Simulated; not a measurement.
Field-gradient calculation of Al24SbN23 (part 1 of 2)

Al24SbN23 (defect cell, 48 atoms in the cell), computed with DFT, PBE, plane waves, PAW, no spin polarisation.

The structure derives from an entry of the Crystallography Open Database. Figures and captions count atoms from 1; the log counts them from 0 in places.

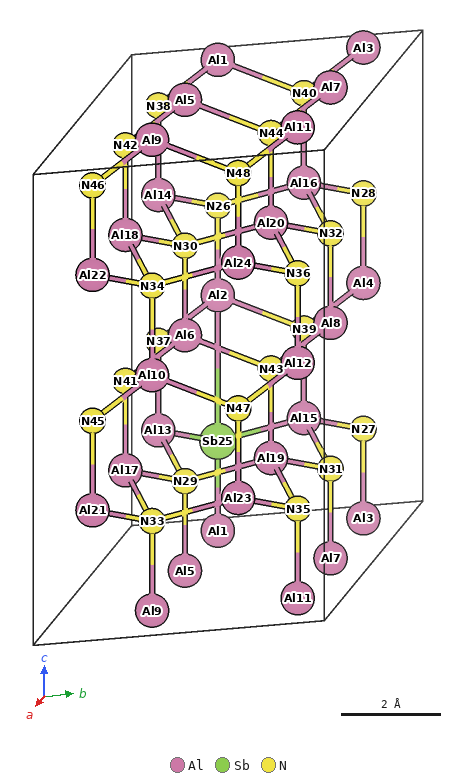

Figure 1. The input geometry (ball-and-stick view of the cell of the calculation, seen slightly off an axis; atoms are numbered from 1 in the order of the input).

Input file:
```yaml
crystal:
  lattice:
    - [9.339, 0.0, 0.0]
    - [-3.113, 5.391874164, 0.0]
    - [0.0, 0.0, 9.962]
  atoms:
    - { symbol: Al, position: [0.1111111111, 0.3333333334, 0.0] }
    - { symbol: Al, position: [0.1111111111, 0.3333333334, 0.5] }
    - { symbol: Al, position: [0.1111111111, 0.8333333334, 0.0] }
    - { symbol: Al, position: [0.1111111111, 0.8333333334, 0.5] }
    - { symbol: Al, position: [0.4444444444, 0.3333333334, 0.0] }
    - { symbol: Al, position: [0.4444444444, 0.3333333334, 0.5] }
    - { symbol: Al, position: [0.4444444444, 0.8333333334, 0.0] }
    - { symbol: Al, position: [0.4444444444, 0.8333333334, 0.5] }
    - { symbol: Al, position: [0.7777777778, 0.3333333334, 0.0] }
    - { symbol: Al, position: [0.7777777778, 0.3333333334, 0.5] }
    - { symbol: Al, position: [0.7777777778, 0.8333333334, 0.0] }
    - { symbol: Al, position: [0.7777777778, 0.8333333334, 0.5] }
    - { symbol: Al, position: [0.2222222222, 0.1666666666, 0.25] }
    - { symbol: Al, position: [0.2222222222, 0.1666666666, 0.75] }
    - { symbol: Al, position: [0.2222222222, 0.6666666666, 0.25] }
    - { symbol: Al, position: [0.2222222222, 0.6666666666, 0.75] }
    - { symbol: Al, position: [0.5555555556, 0.1666666666, 0.25] }
    - { symbol: Al, position: [0.5555555556, 0.1666666666, 0.75] }
    - { symbol: Al, position: [0.5555555556, 0.6666666666, 0.25] }
    - { symbol: Al, position: [0.5555555556, 0.6666666666, 0.75] }
    - { symbol: Al, position: [0.8888888889, 0.1666666666, 0.25] }
    - { symbol: Al, position: [0.8888888889, 0.1666666666, 0.75] }
    - { symbol: Al, position: [0.8888888889, 0.6666666666, 0.25] }
    - { symbol: Al, position: [0.8888888889, 0.6666666666, 0.75] }
    - { symbol: Sb, position: [0.1111111111, 0.3333333334, 0.19] }
    - { symbol: "N", position: [0.1111111111, 0.3333333334, 0.69] }
    - { symbol: "N", position: [0.1111111111, 0.8333333334, 0.19] }
    - { symbol: "N", position: [0.1111111111, 0.8333333334, 0.69] }
    - { symbol: "N", position: [0.4444444444, 0.3333333334, 0.19] }
    - { symbol: "N", position: [0.4444444444, 0.3333333334, 0.69] }
    - { symbol: "N", position: [0.4444444444, 0.8333333334, 0.19] }
    - { symbol: "N", position: [0.4444444444, 0.8333333334, 0.69] }
    - { symbol: "N", position: [0.7777777778, 0.3333333334, 0.19] }
    - { symbol: "N", position: [0.7777777778, 0.3333333334, 0.69] }
    - { symbol: "N", position: [0.7777777778, 0.8333333334, 0.19] }
    - { symbol: "N", position: [0.7777777778, 0.8333333334, 0.69] }
    - { symbol: "N", position: [0.2222222222, 0.1666666666, 0.44] }
    - { symbol: "N", position: [0.2222222222, 0.1666666666, 0.94] }
    - { symbol: "N", position: [0.2222222222, 0.6666666666, 0.44] }
    - { symbol: "N", position: [0.2222222222, 0.6666666666, 0.94] }
    - { symbol: "N", position: [0.5555555556, 0.1666666666, 0.44] }
    - { symbol: "N", position: [0.5555555556, 0.1666666666, 0.94] }
    - { symbol: "N", position: [0.5555555556, 0.6666666666, 0.44] }
    - { symbol: "N", position: [0.5555555556, 0.6666666666, 0.94] }
    - { symbol: "N", position: [0.8888888889, 0.1666666666, 0.44] }
    - { symbol: "N", position: [0.8888888889, 0.1666666666, 0.94] }
    - { symbol: "N", position: [0.8888888889, 0.6666666666, 0.44] }
    - { symbol: "N", position: [0.8888888889, 0.6666666666, 0.94] }
kpoints:
  mp_grid: { grid: [3, 4, 2] }
scf:
  occupations: { method: fermi_dirac, width: 0.01 }
hamiltonian:
  xc: pbe
  pseudopotentials: { kind: paw }
output:
  forces: true
  stress: true
  populations: true
  efg:
    quadrupole_moments_barn: { Al: 0.1466, Sb: -0.543, "N": 0.02044 }
    contact_densities: true
basis:
  ecutrho_ratio: 4
```

Run on 1 thread of Arm Neoverse V2, 24 GiB of memory available, shared host.

Run as:
```bash
dft run input.yaml --threads 1 --pin off --max-ram 3072MiB --backend cpu --events-out ev --progress --plain --runs-dir out
```

Output:
```
Sb: output.efg is read without spin–orbit coupling, which moves field gradients at and beside such atoms by some per cent and up to a factor of two; PAW files take it under magnetization.noncollinear and magnetization.spin_orbit
Engine: dft, aarch64-unknown-linux-gnu
Pseudopotentials: kind: paw
Pseudopotential: Al, paw, valence charge 3, recommended cutoff 420 eV (normal), Al.paw
Pseudopotential: Sb, paw, valence charge 15, recommended cutoff 420 eV (normal), Sb.paw
Pseudopotential: N, paw, valence charge 5, recommended cutoff 420 eV (normal), N.paw
Functional definition: PBE
  parameter kappa = 0.804
  parameter beta = 0.06672455060314922
  exchange = pbe_x(kappa = kappa, mu = beta*pi^2/3)
  correlation = pbe_c(beta = beta)
Crystal: 48 atoms, lattice volume = 501.634 Å³
Basis set: ecut = 420 eV, 9817 PW (Γ), exchange–correlation on 128×90×144 points (8 copies of the dense FFT grid, shifted against one another)
Bands: 149, of which v1, the nominal top of the filled ones, is band 101 counted from 1 (100 counted from 0)
Symmetry: 1 space group operations
Space group: P1 (ITA 1), of the structure as read, at distance tolerance 7.9e-5 Å
k-points: 14 of 24 (time reversal used)
Non-local potential: Al, projectors of the file, l = 0: 2, l = 1: 2, l = 2: 1
Non-local potential: Sb, projectors of the file, l = 0: 2, l = 1: 2, l = 2: 2, l = 3: 2
Non-local potential: N, projectors of the file, l = 0: 2, l = 1: 2, l = 2: 1
PAW form: soft (Blöchl's): semilocal exchange-correlation on the pseudo side does not see the compensation charge
PAW one-centre angular grid: Al, 110 points (default); XC on 64 Gauss nodes
PAW one-centre angular grid: Sb, 590 points (default); XC on 64 Gauss nodes
PAW one-centre angular grid: N, 110 points (default); XC on 64 Gauss nodes
Initial density: superposition of atomic densities (neutral atoms: chi_scale 0, normalization atom), corrected by the library's trained network
Initial wavefunctions: pseudopotential atomic-orbital guess
Functional: x = pbe(κ = 0.804, μ = 0.2195149727645171), c = pbe(β = 0.06672455060314922)
SCF iter   1: F=—  HF=-28264.924332 eV  |F-HF|=—  |Δ(HF+E_count)|=         —  Δρ=2.53e-2  dr2=2.07e1  ethr=1.77e-3  ⟨swp⟩=6.0  Hψ=9474  notcnv=0  defer=304
preconditioner: auto → Resta (q_TF=auto, 2.345 Å⁻¹)  ε∞=4.1  [insulator: Δε(μ)=0.508 eV  Ē_g=13.054 eV  σ=0.010 eV  W_gap=1.00  n_scr=102 (ndim 8)  ℏωp=23.0 eV  f_vac=0.000  D(μ)=0.00/eV (n_scr^D=0)  ε∞_Penn≈4.1]
SCF iter   2: F=—  HF=-28260.000400 eV  |F-HF|=—  |Δ(HF+E_count)|=    4.92e0  Δρ=1.21e-2  dr2=4.53e0  ethr=1.77e-3  ⟨swp⟩=3.0  Hψ=3626  notcnv=0  defer=574
SCF iter   3: F=—  HF=-28258.473283 eV  |F-HF|=—  |Δ(HF+E_count)|=    1.53e0  Δρ=5.16e-3  dr2=2.01e-1  ethr=1.77e-3  ⟨swp⟩=4.0  Hψ=3623  notcnv=0  defer=595
SCF iter   4: F=—  HF=-28258.424255 eV  |F-HF|=—  |Δ(HF+E_count)|=   4.90e-2  Δρ=2.69e-3  dr2=3.44e-2  ethr=9.96e-5  ⟨swp⟩=4.3  Hψ=3641  notcnv=0  defer=595
SCF iter   5: F=—  HF=-28258.418038 eV  |F-HF|=—  |Δ(HF+E_count)|=   6.22e-3  Δρ=5.94e-4  dr2=1.82e-3  ethr=1.70e-5  ⟨swp⟩=4.0  Hψ=2955  notcnv=0  defer=595
SCF iter   6: F=—  HF=-28258.417965 eV  |F-HF|=—  |Δ(HF+E_count)|=   7.32e-5  Δρ=2.01e-4  dr2=1.79e-4  ethr=9.00e-7  ⟨swp⟩=2.0  Hψ=2968  notcnv=0  defer=595
SCF iter   7: F=—  HF=-28258.417985 eV  |F-HF|=—  |Δ(HF+E_count)|=   2.02e-5  Δρ=7.51e-5  dr2=2.58e-5  ethr=8.86e-8  ⟨swp⟩=2.0  Hψ=2830  notcnv=0  defer=595
SCF iter   8: F=—  HF=-28258.415129 eV  |F-HF|=—  |Δ(HF+E_count)|=   2.86e-3  Δρ=2.25e-5  dr2=2.05e-6  ethr=1.28e-8  ⟨swp⟩=2.0  Hψ=3500  notcnv=0  defer=595
SCF iter   9: F=—  HF=-28258.415129 eV  |F-HF|=—  |Δ(HF+E_count)|=   5.02e-7  Δρ=7.71e-6  dr2=2.47e-7  ethr=1.01e-9  ⟨swp⟩=2.0  Hψ=2905  notcnv=0  defer=595
SCF iter  10: F=-28258.415129 eV  HF=-28258.415129 eV  |F-HF|=9.66e-9  |Δ(HF+E_count)|=   6.08e-8  Δρ=2.71e-6  dr2=3.44e-8  ethr=4.95e-11  ⟨swp⟩=20.9  Hψ=15582  notcnv=0
SCF 1 converged in 10 iterations: F = -28258.415129 eV  dr2 = 3.44e-8
  greatest PAW one-centre occupation: 1.002 electrons in one spin orbital (limit 2), on the Sb atom at site 24 (counted from 0), in its partial waves of l = 2
```

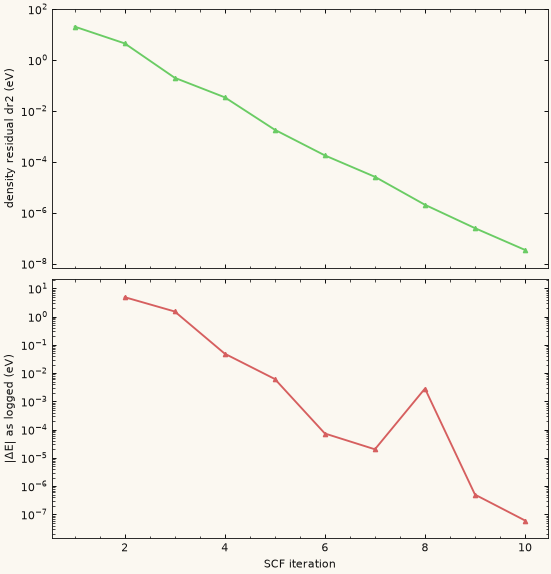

Figure 2. Convergence of the self-consistent field: density residual dr2 and size of the energy change against the SCF iteration. The residual falls at every step.

```
SCF converged after 10 iterations
Free energy (F): -28258.415129 eV
Harris-Foulkes:  -28258.415129 eV  (|F-HF|=9.66e-9)
Internal energy: -28258.415129 eV  (E = F + TS)
E sigma→0 (E₀):  -28258.415129 eV
Fermi energy:    10.130843 eV
--- Per-component energies (eV) ---
  E_band       = 273.137714
  E_kinetic    = 3946.113175
  E_local      = -7167.355852  (includes V_loc(G=0)·N_el)
  E_nonlocal   = 1662.620028
  E_hartree    = 2750.180174
  E_xc         = -2538.323698
  E_vxc        = -2631.399460  (∫ρ·V_xc dr)
  E_paw        = -18736.484684  (= ΣΔE_a)
  E_vpaw       = -1037.213165  (= ΣTr[D̂ρ^β])
  E_aug_tail   = 0.002230  (compensation charges beyond the density's cutoff)
  E_ewald      = -8175.166501
  E_smearing   = -0.000000  (= −TS)
  E_closure    = 0.000000  (closes the sum)
  Σ components = -28258.415129   (vs F -28258.415129, Δ=0.00e0)
--- Forces (eV/Å), atoms counted from 1 ---
  atom   1  Al     0.00090075     0.00004483   -19.42175906
  atom   2  Al     0.00181642    -0.00005083     0.21134145
  atom   3  Al     0.02167968     0.01293851    -0.22269297
  atom   4  Al     0.05400919     0.03224538    -0.07688922
  atom   5  Al     0.08460692    -0.01157585    -0.16001194
  atom   6  Al    -0.00130075    -0.03773273    -0.10317248
  atom   7  Al     0.03158583     0.07854385    -0.17336268
  atom   8  Al    -0.02719057     0.02122344    -0.09843050
  atom   9  Al    -0.08514093    -0.02008418    -0.15994085
  atom  10  Al    -0.00003896    -0.03493409    -0.10258188
  atom  11  Al    -0.05320988    -0.05971640    -0.17321366
  atom  12  Al    -0.02665701     0.01948764    -0.09793712
  atom  13  Al    15.77449270    -9.10134550     6.00636185
  atom  14  Al     0.03513387    -0.02693189    -0.15998863
  atom  15  Al    -0.00296387    18.20657974     6.01006134
  atom  16  Al    -0.00448318     0.04467060    -0.16074641
  atom  17  Al     0.00970447     0.03490359    -0.16122654
  atom  18  Al    -0.00486840    -0.00794457    -0.14307051
  atom  19  Al     0.05702557     0.00420569    -0.11455455
  atom  20  Al    -0.00024903     0.00499939    -0.15113797
  atom  21  Al   -15.78438580    -9.09943830     6.01667369
  atom  22  Al    -0.03078733    -0.01776342    -0.15929200
  atom  23  Al    -0.05597191    -0.04633405    -0.08228071
  atom  24  Al     0.00459555     0.00267869    -0.15975706
  atom  25  Sb    -0.00137792    -0.00115426     1.03064015
  atom  26  N     -0.00030956     0.00023555     0.13495694
  atom  27  N      0.10873692     0.06361946     0.14855684
  atom  28  N     -0.04103244    -0.02408315     0.13888287
  atom  29  N      0.33208403    -0.07913864     0.13838917
  atom  30  N      0.00999404     0.02688761     0.13673591
  atom  31  N      0.13367991     0.34662864     0.13581100
  atom  32  N      0.02638972    -0.00586296     0.13631223
  atom  33  N     -0.33330878    -0.03417953     0.13757014
  atom  34  N     -0.00963641     0.02461354     0.13808739
  atom  35  N     -0.23643449    -0.29452995     0.13434755
  atom  36  N      0.01596264    -0.02096243     0.13909638
  atom  37  N      0.25739864    -0.15409263     0.46694025
  atom  38  N      0.16745879    -0.10075626    -0.29277758
  atom  39  N     -0.00379918     0.30072679     0.46418103
  atom  40  N     -0.00316537     0.19582649    -0.28993862
  atom  41  N      0.00264555     0.00195171     0.10984975
  atom  42  N     -0.00111772    -0.00377064     0.14209370
  atom  43  N     -0.00159081    -0.00126254     0.10550894
  atom  44  N     -0.00841018    -0.00165929     0.14992181
  atom  45  N     -0.26207028    -0.15380943     0.47150715
  atom  46  N     -0.16837048    -0.09952980    -0.29655862
  atom  47  N      0.00579177     0.00608573     0.09766027
  atom  48  N      0.01217880     0.00954802     0.15936035
  max |Σ_I F_I| component: 4.73e-4 eV/Å
--- Stress (GPa, compression-positive) ---
       20.840037      -0.009691       0.000423
       -0.009691      20.847848       0.000149
        0.000423       0.000143      22.523049
  P = ⅓ Tr σ = 21.4036 GPa (214.036 kbar)
--- PAW observables at the nuclei: V_zz in 10²¹ V/m², potentials from the cell's mean, atoms counted from 1 ---
  atom   1  Al V_zz =    -4.107388   η = 0.0006   by run symmetry: allowed   C_q = -14.5598 MHz
            electrostatic potential = -1232.623717 V   contact ρ = 10084.696135 e/Å³
  atom   2  Al V_zz =    +0.308139   η = 0.0112   by run symmetry: allowed   C_q = +1.0923 MHz
            electrostatic potential = -1232.064338 V   contact ρ = 10081.676046 e/Å³
  atom   3  Al V_zz =    +0.255645   η = 0.0043   by run symmetry: allowed   C_q = +0.9062 MHz
            electrostatic potential = -1232.035520 V   contact ρ = 10081.563925 e/Å³
  atom   4  Al V_zz =    +0.273142   η = 0.2827   by run symmetry: allowed   C_q = +0.9682 MHz
            electrostatic potential = -1232.080417 V   contact ρ = 10081.551617 e/Å³
  atom   5  Al V_zz =    +0.247911   η = 0.0427   by run symmetry: allowed   C_q = +0.8788 MHz
            electrostatic potential = -1232.051619 V   contact ρ = 10081.562333 e/Å³
  atom   6  Al V_zz =    +0.261566   η = 0.2232   by run symmetry: allowed   C_q = +0.9272 MHz
            electrostatic potential = -1232.076090 V   contact ρ = 10081.557102 e/Å³
  atom   7  Al V_zz =    +0.253429   η = 0.0415   by run symmetry: allowed   C_q = +0.8983 MHz
            electrostatic potential = -1232.049360 V   contact ρ = 10081.562891 e/Å³
  atom   8  Al V_zz =    +0.260963   η = 0.2242   by run symmetry: allowed   C_q = +0.9251 MHz
            electrostatic potential = -1232.076440 V   contact ρ = 10081.556857 e/Å³
  atom   9  Al V_zz =    +0.248347   η = 0.0535   by run symmetry: allowed   C_q = +0.8803 MHz
            electrostatic potential = -1232.047047 V   contact ρ = 10081.561700 e/Å³
  atom  10  Al V_zz =    +0.261684   η = 0.2033   by run symmetry: allowed   C_q = +0.9276 MHz
            electrostatic potential = -1232.072681 V   contact ρ = 10081.557193 e/Å³
  atom  11  Al V_zz =    +0.254709   η = 0.0261   by run symmetry: allowed   C_q = +0.9029 MHz
            electrostatic potential = -1232.041572 V   contact ρ = 10081.561794 e/Å³
  atom  12  Al V_zz =    +0.261580   η = 0.2250   by run symmetry: allowed   C_q = +0.9272 MHz
            electrostatic potential = -1232.070753 V   contact ρ = 10081.557211 e/Å³
  atom  13  Al V_zz =    -4.324028   η = 0.0970   by run symmetry: allowed   C_q = -15.3277 MHz
            electrostatic potential = -1232.686190 V   contact ρ = 10084.893043 e/Å³
  atom  14  Al V_zz =    +0.224471   η = 0.0317   by run symmetry: allowed   C_q = +0.7957 MHz
            electrostatic potential = -1232.092467 V   contact ρ = 10081.586177 e/Å³
  atom  15  Al V_zz =    -4.327344   η = 0.0963   by run symmetry: allowed   C_q = -15.3394 MHz
            electrostatic potential = -1232.680779 V   contact ρ = 10084.892003 e/Å³
  atom  16  Al V_zz =    +0.225685   η = 0.0265   by run symmetry: allowed   C_q = +0.8000 MHz
            electrostatic potential = -1232.092664 V   contact ρ = 10081.586180 e/Å³
  atom  17  Al V_zz =    +0.259306   η = 0.4586   by run symmetry: allowed   C_q = +0.9192 MHz
            electrostatic potential = -1232.119126 V   contact ρ = 10081.634950 e/Å³
  atom  18  Al V_zz =    +0.266040   η = 0.0213   by run symmetry: allowed   C_q = +0.9430 MHz
            electrostatic potential = -1232.074949 V   contact ρ = 10081.562083 e/Å³
  atom  19  Al V_zz =    +0.239792   η = 0.3268   by run symmetry: allowed   C_q = +0.8500 MHz
            electrostatic potential = -1232.075240 V   contact ρ = 10081.603225 e/Å³
  atom  20  Al V_zz =    +0.273395   η = 0.0201   by run symmetry: allowed   C_q = +0.9691 MHz
            electrostatic potential = -1232.075353 V   contact ρ = 10081.567674 e/Å³
  atom  21  Al V_zz =    -4.358398   η = 0.0876   by run symmetry: allowed   C_q = -15.4495 MHz
            electrostatic potential = -1232.667909 V   contact ρ = 10084.882081 e/Å³
  atom  22  Al V_zz =    +0.223523   η = 0.0493   by run symmetry: allowed   C_q = +0.7923 MHz
            electrostatic potential = -1232.089952 V   contact ρ = 10081.586331 e/Å³
  atom  23  Al V_zz =    +0.229244   η = 0.1806   by run symmetry: allowed   C_q = +0.8126 MHz
            electrostatic potential = -1232.050136 V   contact ρ = 10081.590479 e/Å³
  atom  24  Al V_zz =    +0.281182   η = 0.0155   by run symmetry: allowed   C_q = +0.9967 MHz
            electrostatic potential = -1232.074825 V   contact ρ = 10081.571771 e/Å³
  atom  25  Sb V_zz =    +1.432434   η = 0.3526   by run symmetry: allowed   C_q = -18.8074 MHz
            electrostatic potential = -8409.288581 V   contact ρ = 1350105.850814 e/Å³
  atom  26  N  V_zz =    -0.025284   η = 0.1743   by run symmetry: allowed   C_q = -0.0125 MHz
```

Timing: the run behind this (48 atoms in its input) took 2.7 min of wall time on one thread of Arm Neoverse V2. The machine was shared, and the program was a development build.
